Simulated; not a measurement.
# Charge state +3 of B_i (4-fold void) in BP (F-43m)

Wanted: the geometry of B_i (4-fold void) at charge +3 in BP (F-43m), and the states that it brings. We take a cell of 54 host atoms with 1 B put in.

Method: plane-wave PAW DFT, r2SCAN; relaxation and single points of a defect supercell at fixed charge in a uniform background.

### Step 1. The structure

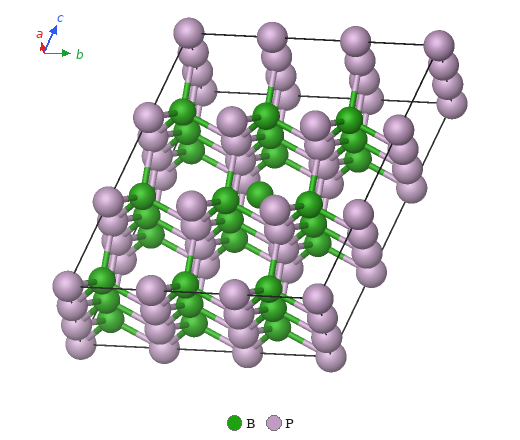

The starting structure, seen from a free direction (boron green, phosphorus pink). Bonds to atoms that aren't drawn are left out. Some periodic images of atoms are drawn too.

The cell holds 55 atoms: 28 B and 27 P. Cell: a = 9.623 Å, b = 9.623 Å, c = 9.623 Å, α = 60.0°, β = 60.0°, γ = 60.0°. It derives from BP (space group F-43m). Nearest the centre at fractional (0.750, 0.083, 0.750): B55 at 0.00 Å, B41 at 1.96 Å, B5 at 1.96 Å, B37 at 1.96 Å, B47 at 1.96 Å, P52 at 2.27 Å, P36 at 2.27 Å, P54 at 2.27 Å. The cell carries charge +3.

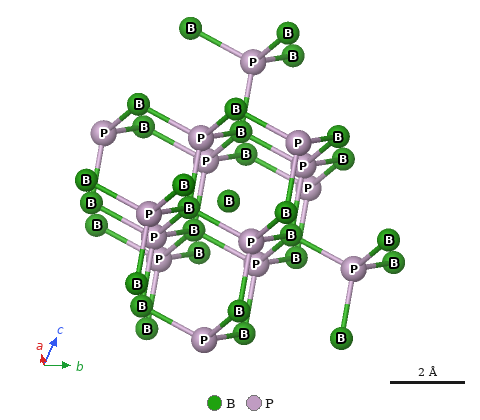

The atoms within 5 Å of the centre.

Structure file:

```xyz
55
Lattice="0.0000 6.8046 6.8046 6.8046 0.0000 6.8046 6.8046 6.8046 0.0000" Properties=species:S:1:pos:R:3 pbc="T T T"
B     0.0000    0.0000    0.0000
P     3.4023    3.4023    3.4023
B     2.2682    2.2682    0.0000
P     5.6705    5.6705    3.4023
B     4.5364    4.5364    0.0000
P     7.9386    7.9386    3.4023
B     2.2682    0.0000    2.2682
P     5.6705    3.4023    5.6705
B     4.5364    2.2682    2.2682
P     7.9386    5.6705    5.6705
B     6.8046    4.5364    2.2682
P    10.2068    7.9386    5.6705
B     4.5364    0.0000    4.5364
P     7.9386    3.4023    7.9386
B     6.8046    2.2682    4.5364
P    10.2068    5.6705    7.9386
B     9.0727    4.5364    4.5364
P    12.4750    7.9386    7.9386
B     0.0000    2.2682    2.2682
P     3.4023    5.6705    5.6705
B     2.2682    4.5364    2.2682
P     5.6705    7.9386    5.6705
B     4.5364    6.8046    2.2682
P     7.9386   10.2068    5.6705
B     2.2682    2.2682    4.5364
P     5.6705    5.6705    7.9386
B     4.5364    4.5364    4.5364
P     7.9386    7.9386    7.9386
B     6.8046    6.8046    4.5364
P    10.2068   10.2068    7.9386
B     4.5364    2.2682    6.8046
P     7.9386    5.6705   10.2068
B     6.8046    4.5364    6.8046
P    10.2068    7.9386   10.2068
B     9.0727    6.8046    6.8046
P    12.4750   10.2068   10.2068
B     0.0000    4.5364    4.5364
P     3.4023    7.9386    7.9386
B     2.2682    6.8046    4.5364
P     5.6705   10.2068    7.9386
B     4.5364    9.0727    4.5364
P     7.9386   12.4750    7.9386
B     2.2682    4.5364    6.8046
P     5.6705    7.9386   10.2068
B     4.5364    6.8046    6.8046
P     7.9386   10.2068   10.2068
B     6.8046    9.0727    6.8046
P    10.2068   12.4750   10.2068
B     4.5364    4.5364    9.0727
P     7.9386    7.9386   12.4750
B     6.8046    6.8046    9.0727
P    10.2068   10.2068   12.4750
B     9.0727    9.0727    9.0727
P    12.4750   12.4750   12.4750
B     5.6705   10.2068    5.6705
```

The host's dielectric constants go in as inputs: 9.31 for the electrons alone, 9.42 with the ions, computed on the host (DFPT, PBEsol, on the r2SCAN cell), and a cell off the functional's own equilibrium shifts the ionic part.

The cell's shortest repeat is 9.6 Å.

### Step 2. Geometry, r2SCAN

Random displacements of about 0.05 Å break the site symmetry at the start, so that the relaxation can reach a distorted minimum if there is one. Forces are taken on a 2×2×2 shifted mesh. The cell holds 3 electrons fewer than the neutral one, with a uniform background that keeps it neutral on the whole.

The input, qp3.relax/input.yaml:

```yaml
crystal:
  lattice:
    - [0.0, 2.26818541, 2.26818541]
    - [2.26818541, 0.0, 2.26818541]
    - [2.26818541, 2.26818541, 0.0]
  atoms:
    - { symbol: B, position: [0.0, 0.0, 0.0] }
    - { symbol: P, position: [0.75, 0.75, 0.75] }
  supercell: [3, 3, 3]
  defects: [{ interstitial: { symbol: B, position: [0.75, 0.083333, 0.75] } }]
total_charge: 3
basis:
  ecutwfc: 500
  xc_grid: 2
hamiltonian:
  xc: r2scan
  pseudopotentials: { kind: paw, paw: { folder: soft_1 } }
kpoints:
  mp_grid: { grid: [2, 2, 2], shift: [0.5, 0.5, 0.5] }
scf:
  occupations: { method: fixed }
  max_iter: 100
output:
  forces: true
  charged_corrections: { epsilon: 9.31, static_epsilon: 9.42 }
relax:
  f_tol: 0.02
  max_steps: 80
  random_displacement: { amplitude: 0.05, seed: 4975 }
checkpoint:
  write: "../qp3.relax.run"
  compress: false
  write_wavefunctions: true
  write_every: 100000
```

Launch:

```sh
$ dft run input.yaml --threads 4 --pin off --max-ram 7536MiB --backend cpu --events-out ev --progress --plain --runs-dir out
```

Numbers of over 12 decimals in the logs are rounded to 6 here.

What it wrote:

```text
[... repeated set-up lines and file paths are left out, and long positions are rounded to six places ...]
Engine: dft, x86_64-unknown-linux-gnu
Pseudopotentials: kind: paw
Pseudopotential: B, paw, valence charge 3, recommended cutoff 500 eV (meta_gga), soft_1/B.paw
Pseudopotential: P, paw, valence charge 5, recommended cutoff 500 eV (meta_gga), soft_1/P.paw
Functional definition: r2SCAN
  parameter k0 = 0.174
  parameter k1 = 0.065
  parameter a1 = 4.9479
  exchange = r2scan_x(k0 = k0, k1 = k1, a1 = a1)
  correlation = r2scan_c
Crystal: 55 atoms, lattice volume = 630.129 Å³
Basis set: ecut = 500 eV, 16049 PW (Γ), exchange–correlation on 144×144×144 points (8 copies of the dense FFT grid, shifted against one another)
Bands: 163, of which v1, the nominal top of the filled ones, is band 108 counted from 1 (107 counted from 0)
Symmetry: 1 space group operations
k-points: 4 of 8 (time reversal used)
Non-local potential: B, projectors of the file, l = 0: 2, l = 1: 2, l = 2: 1
Non-local potential: P, projectors of the file, l = 0: 2, l = 1: 2, l = 2: 1
PAW form: soft (Blöchl's): semilocal exchange-correlation on the pseudo side does not see the compensation charge
PAW frozen core: B, regenerated for the run's functional (the file was generated under x = pbe(κ = 0.804, μ = 0.219515), c = pbe(β = 0.066725))
PAW frozen core: P, regenerated for the run's functional (the file was generated under x = pbe(κ = 0.804, μ = 0.219515), c = pbe(β = 0.066725))
PAW one-centre angular grid: B, 302 points (default); XC on 223 of its mesh's 2233 points in the sphere
PAW one-centre angular grid: P, 302 points (default); XC on 160 Gauss nodes
Initial density: superposition of atomic densities (chi_scale 0.1, normalization cell, long waves kept (reshape's long-wave potential 0.02 eV rms))
Initial wavefunctions: pseudopotential atomic-orbital guess
Functional: x = r2scan, c = r2scan; τ floored in thin density (d = 2e-4 eV/Å³)
SCF iter   1: F=—  HF=-24939.305881 eV  |F-HF|=—  |Δ(HF+E_count)|=         —  Δρ=8.71e-2  dr2=5.35e1  dr2_τ=5.63e0  ethr=3.10e-3  ⟨swp⟩=5.2  Hψ=2312  notcnv=0  defer=206
preconditioner: auto → Resta (q_TF=auto, 2.282 Å⁻¹)  ε∞=4.5  [insulator: Δε(μ)=0.462 eV  Ē_g=11.636 eV  n_scr=136 (ndim 8)  ℏωp=21.7 eV  f_vac=0.000  ε∞_Penn≈4.5]
SCF iter   2: F=—  HF=-24928.982575 eV  |F-HF|=—  |Δ(HF+E_count)|=    1.03e1  Δρ=4.26e-2  dr2=1.12e1  dr2_τ=2.57e-1  ethr=3.10e-3  ⟨swp⟩=3.0  Hψ=1150  notcnv=0  defer=210
SCF iter   3: F=—  HF=-24927.946396 eV  |F-HF|=—  |Δ(HF+E_count)|=    1.04e0  Δρ=1.02e-2  dr2=8.61e-1  dr2_τ=2.74e-2  ethr=3.10e-3  ⟨swp⟩=3.0  Hψ=797  notcnv=0  defer=210
SCF iter   4: F=—  HF=-24927.943377 eV  |F-HF|=—  |Δ(HF+E_count)|=   3.02e-3  Δρ=2.28e-3  dr2=6.69e-2  dr2_τ=3.48e-3  ethr=3.98e-4  ⟨swp⟩=5.0  Hψ=954  notcnv=0  defer=212
SCF iter   5: F=—  HF=-24927.944655 eV  |F-HF|=—  |Δ(HF+E_count)|=   1.28e-3  Δρ=8.61e-4  dr2=2.97e-3  dr2_τ=2.08e-4  ethr=3.10e-5  ⟨swp⟩=4.0  Hψ=822  notcnv=0  defer=212
SCF iter   6: F=—  HF=-24927.945991 eV  |F-HF|=—  |Δ(HF+E_count)|=   1.34e-3  Δρ=1.09e-4  dr2=9.62e-5  dr2_τ=6.08e-6  ethr=1.37e-6  ⟨swp⟩=2.0  Hψ=1032  notcnv=0  defer=212
SCF iter   7: F=-24927.945990 eV  HF=-24927.945994 eV  |F-HF|=4.29e-6  |Δ(HF+E_count)|=   3.17e-6  Δρ=2.45e-5  dr2=6.91e-6  dr2_τ=2.97e-7  ethr=4.63e-9  ⟨swp⟩=6.0  Hψ=2214  notcnv=0
SCF 1 converged in 7 iterations: F = -24927.945990 eV  dr2 = 6.91e-6
  greatest PAW one-centre occupation: 0.767 electrons in one spin orbital (limit 2), on the P atom at site 39 (counted from 0), in its partial waves of l = 0
relax step   1: F+E_penalty+E_count = -24927.94598971 eV  Δ(F+E_penalty+E_count) = +0.000e0 eV  max|allowed force component| = 3.390e0 eV/Å  Δτ_max = 0.0000 Å  (7 SCF iters, dr2 threshold 1.00e-5 eV, accepted)
[... the SCF cycles and remarks between the steps are left out from here to the last step ...]
relax step   2: F+E_penalty+E_count = -24929.59703166 eV  Δ(F+E_penalty+E_count) = -1.651e0 eV  max|allowed force component| = 1.350e0 eV/Å  Δτ_max = 0.0831 Å  (5 SCF iters, dr2 threshold 1.00e-4 eV, accepted)
relax step   3: F+E_penalty+E_count = -24929.94962094 eV  Δ(F+E_penalty+E_count) = -3.526e-1 eV  max|allowed force component| = 2.764e-1 eV/Å  Δτ_max = 0.0496 Å  (4 SCF iters, dr2 threshold 1.00e-4 eV, accepted)
relax step   4: F+E_penalty+E_count = -24929.96641683 eV  Δ(F+E_penalty+E_count) = -1.680e-2 eV  max|allowed force component| = 7.279e-2 eV/Å  Δτ_max = 0.0143 Å  (4 SCF iters, dr2 threshold 4.77e-6 eV, accepted)
relax step   5: F+E_penalty+E_count = -24929.96728082 eV  Δ(F+E_penalty+E_count) = -8.640e-4 eV  max|allowed force component| = 2.643e-2 eV/Å  Δτ_max = 0.0040 Å  (5 SCF iters, accepted)
relax step   6: F+E_penalty+E_count = -24929.95891645 eV  Δ(F+E_penalty+E_count) = +8.364e-3 eV  max|allowed force component| = 9.864e-2 eV/Å  Δτ_max = 0.0276 Å  (6 SCF iters, rejected (line search))
relax step   7: F+E_penalty+E_count = -24929.96756992 eV  Δ(F+E_penalty+E_count) = -2.891e-4 eV  max|allowed force component| = 2.110e-2 eV/Å  Δτ_max = 0.0075 Å  (6 SCF iters, accepted)
SCF iter   1: F=—  HF=-24929.967987 eV  |F-HF|=—  |Δ(HF+E_count)|=         —  Δρ=1.55e-4  dr2=2.21e-4  dr2_τ=5.01e-5  ethr=1.39e-6  ⟨swp⟩=5.0  Hψ=1302  notcnv=0  defer=212
SCF iter   2: F=—  HF=-24929.967967 eV  |F-HF|=—  |Δ(HF+E_count)|=   1.99e-5  Δρ=7.82e-5  dr2=3.40e-5  dr2_τ=3.94e-7  ethr=1.02e-7  ⟨swp⟩=3.0  Hψ=1120  notcnv=0  defer=210
SCF iter   3: F=—  HF=-24929.967760 eV  |F-HF|=—  |Δ(HF+E_count)|=   2.07e-4  Δρ=1.92e-5  dr2=1.59e-6  dr2_τ=5.44e-8  ethr=1.57e-8  ⟨swp⟩=2.0  Hψ=861  notcnv=0  defer=199
SCF iter   4: F=-24929.967760 eV  HF=-24929.967760 eV  |F-HF|=1.33e-8  |Δ(HF+E_count)|=   1.72e-7  Δρ=3.64e-6  dr2=8.59e-8  dr2_τ=3.61e-9  ethr=4.63e-11  ⟨swp⟩=4.0  Hψ=2328  notcnv=0
SCF 8 converged in 4 iterations: F = -24929.967760 eV  dr2 = 8.59e-8
relax step   8: F+E_penalty+E_count = -24929.96776028 eV  Δ(F+E_penalty+E_count) = -1.904e-4 eV  max|allowed force component| = 1.711e-2 eV/Å  Δτ_max = 0.0050 Å  (4 SCF iters, accepted)
NSCF: frozen V_eff on 4 k-points
the band table was solved once a step of the walk had ended and its energy, with any forces and stress, was formed, with the checks that follow a solve (4040 applications of the Hamiltonian). They found nothing against the state; [...]
iter 1 solved again at ethr=3.99e-11 eV; its pass at ethr=3.10e-3 eV (dr2=8.62e-8 eV) is discarded
SCF iter   1: F=—  HF=-24929.967760 eV  |F-HF|=—  |Δ(HF+E_count)|=         —  Δρ=3.65e-6  dr2=8.62e-8  dr2_τ=3.62e-9  ethr=3.99e-11  ⟨swp⟩=1.0  Hψ=1820  notcnv=0
SCF iter   2: F=-24929.967760 eV  HF=-24929.967760 eV  |F-HF|=8.53e-9  |Δ(HF+E_count)|=   8.03e-9  Δρ=2.18e-6  dr2=1.97e-8  dr2_τ=2.82e-10  ethr=3.99e-11  ⟨swp⟩=4.2  Hψ=1701  notcnv=0
SCF 9 converged in 2 iterations: F = -24929.967760 eV  dr2 = 1.97e-8
NSCF: frozen V_eff on 4 k-points
the band table was solved once a step of the walk had ended and its energy, with any forces and stress, was formed, with the checks that follow a solve (2492 applications of the Hamiltonian). They found nothing against the state; [...]
SCF converged after 2 iterations
Free energy (F): -24929.967760 eV
Harris-Foulkes:  -24929.967760 eV  (|F-HF|=8.53e-9)
Internal energy: -24929.967760 eV  (E = F + TS)
E sigma→0 (E₀):  -24929.967760 eV
Fermi energy:    9.103330 eV
--- Per-component energies (eV) ---
  E_band       = 523.599852
  E_kinetic    = 3253.958088
  E_local      = -1626.616343  (includes V_loc(G=0)·N_el)
  E_nonlocal   = 1048.940025
  E_hartree    = 464.396984
  E_xc         = -2739.583392
  E_vxc        = -2938.717594  (∫ρ·V_xc dr)
  E_paw        = -17508.619790  (= ΣΔE_a)
  E_vpaw       = -276.189157  (= ΣTr[D̂ρ^β])
  E_aug_tail   = 0.000008  (compensation charges beyond the density's cutoff)
  E_vtau       = 133.430714  (kinetic-family band-sum trace: ∫τ·v_τ [+ j·A + Jᵃ·Aᵃ] dr)
  E_ewald      = -7819.474217
  E_core_change = -2.969123  (= ΣΔE_core)
  E_smearing   = -0.000000  (= −TS)
  E_closure    = -0.000000  (closes the sum)
  E_deformation_potential = 49.386443  (in the stress; not in F)
  Σ components = -24929.967760   (vs F -24929.967760, Δ=0.00e0)
--- Forces (eV/Å), atoms counted from 1 ---
  atom   1  B     -0.00426209    -0.00112531    -0.00610456
  atom   2  P      0.00559949    -0.00016129     0.00647751
  [... 2 atoms left out ...]
  atom   5  B      0.00296367    -0.00234116     0.00708049
  [... 16 atoms left out ...]
  atom  22  P      0.00985444    -0.00136574     0.00938789
  [... 1 atom left out ...]
  atom  24  P      0.00420137     0.00591526    -0.00237732
  [... 11 atoms left out ...]
  atom  36  P      0.00546506     0.00232648     0.00164916
  atom  37  B     -0.00138042    -0.00714420     0.00826081
  [... 3 atoms left out ...]
  atom  41  B      0.00182398    -0.00092901    -0.00931733
  [... 5 atoms left out ...]
  atom  47  B     -0.00169344    -0.00548152    -0.00401386
  [... 4 atoms left out ...]
  atom  52  P      0.00073123     0.00571866     0.00757103
  [... 1 atom left out ...]
  atom  54  P      0.00534966     0.00259469     0.00051646
  atom  55  B     -0.01712640    -0.00420702    -0.01155466
  max |Σ_I F_I| component: 1.11e-3 eV/Å
--- Charged-cell corrections in eV (Makov–Payne, q = +3.000 e, ε = 9.420) ---
  F (periodic)     = -24929.967760  (uncorrected; the corrections below are reported, never added to it)
  E_corr1          = +2.317447  (monopole, q²α_M/2εL)
  F Makov-Payne    = -24927.650313  (F + E_corr1; no measured alignment; for a localised charge, not one spread in a band: unchecked)
  no potential alignment in this run, which stands beside a crystal: run the host's input off dft write-host-input, and read the two finished runs by dft place-levels (neither reads a slab, a wire or a sheet, whose cell leaves a vacuum)
--- Band table (eV) ---
  k-point 0: bands = ["-7.2665", "-6.1259", "-5.4796", "-5.2660", [... 155 left out ...] "15.5276", "15.7784", "15.7897", "16.5923"]
  k-point 1: bands = ["-7.1360", "-6.2283", "-5.8830", "-5.5124", [... 155 left out ...] "15.6956", "15.7692", "15.7886", "15.9471"]
  [... further k-points left out ...]
--- Relaxed structure (8 steps of the walk, 7 accepted, 0 SCFs on fresh bases) ---
  F+E_penalty+E_count = -24929.96776028 eV   max|allowed force component| = 1.711e-2 eV/Å
  atoms:
    - { symbol: B, position: [0.001270, 0.001773, 0.000788] }
    - { symbol: P, position: [0.250045, 0.250739, 0.250574] }
    [... 2 atoms left out ...]
    - { symbol: B, position: [-0.004457, 0.001120, 0.668764] }
    [... 16 atoms left out ...]
    - { symbol: P, position: [0.578335, 0.255639, 0.578772] }
    [... 1 atom left out ...]
    - { symbol: P, position: [0.578001, 0.256520, 0.920940] }
    [... 11 atoms left out ...]
    - { symbol: P, position: [0.578413, 0.911455, 0.921728] }
    - { symbol: B, position: [0.669536, 0.001778, -0.006476] }
    [... 3 atoms left out ...]
    - { symbol: B, position: [0.668305, 0.000814, 0.668286] }
    [... 5 atoms left out ...]
    - { symbol: B, position: [0.667709, 0.330960, 0.667616] }
    [... 4 atoms left out ...]
    - { symbol: P, position: [0.921403, 0.911652, 0.579047] }
    [... 1 atom left out ...]
    - { symbol: P, position: [0.922331, 0.911089, 0.921897] }
    - { symbol: B, position: [0.749944, 0.085340, 0.749798] }
```

Wall time 2.7 min (4 threads of Intel Xeon Platinum 8375C at 2.90GHz (Ice Lake), shared host); peak memory 3 GiB; 9.2 min of CPU time.

Step by step:

```
step  energy less that of the first step (eV)  largest force component (eV/Å)
   1                                   0.0000                          3.3902
   2                                  -1.6510                          1.3502
   3                                  -2.0036                          0.2764
   4                                  -2.0204                          0.0728
   5                                  -2.0213                          0.0264
   6                                  -2.0129                          0.0986
   7                                  -2.0216                          0.0211
   8                                  -2.0218                          0.0171
```

Relaxation step 6 was tried and not accepted.

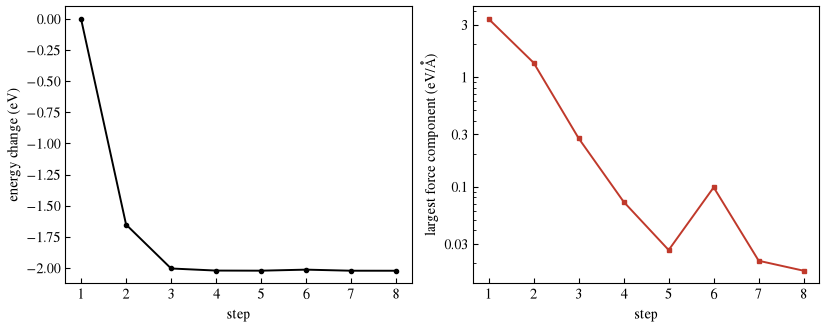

Energy and largest force along the relaxation.

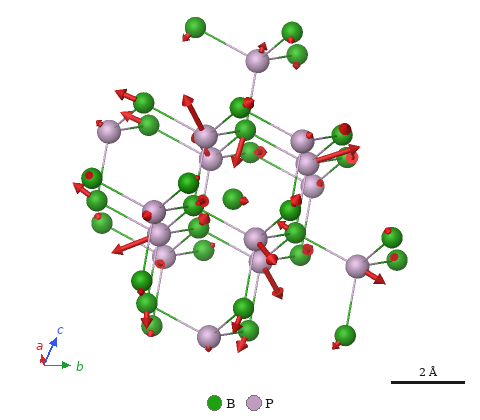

Displacements in the relaxation from the typed sites near the centre, exaggerated, the mean shift taken out; the longest in the cell stands for 0.07 Å.

The atoms that moved most (Å, from the sites as typed, ahead of the random displacement, the mean shift of all atoms taken out):

```csv
atom,dx,dy,dz,length
P54,-0.004,0.074,-0.002,0.074
P24,0.072,-0.008,0.005,0.072
P36,-0.003,0.001,-0.072,0.072
P40,0.007,-0.005,0.066,0.067
P22,0.006,-0.065,0.002,0.066
P52,-0.065,0.003,-0.004,0.065
B37,-0.034,-0.025,0.029,0.051
B13,-0.024,0.018,-0.022,0.037
```

The largest force component ends at 0.0171 eV/Å, within the tolerance of 0.02 eV/Å. The energy fell by 2.02 eV, counted from the randomly displaced start.

Neighbours of B55 at the end:

```
atom  distance (Å)
 B37         1.915
  B5         1.930
 B47         1.930
 B41         1.946
 P40         2.324
 P24         2.329
 P22         2.331
 P52         2.344
 P54         2.344
 P36         2.350
```

[end of part 1 of 2]

[Logs are printed without paths, hosts, clocks, repeated set-up lines and the standing remarks that a program may print on its own settings, such as how far it seeks lower states.]

[Hosts, paths, dates, database ids (printed as entryN), source tags and the programs' standing remarks are cut or masked in the printed files.]

[A defect's name tells the site on which it was built; relaxed atoms can leave that site.]

[For some hosts the program warned that the k-mesh of the response run may be too coarse for force constants and the static dielectric constant; such warnings are not shown here.]
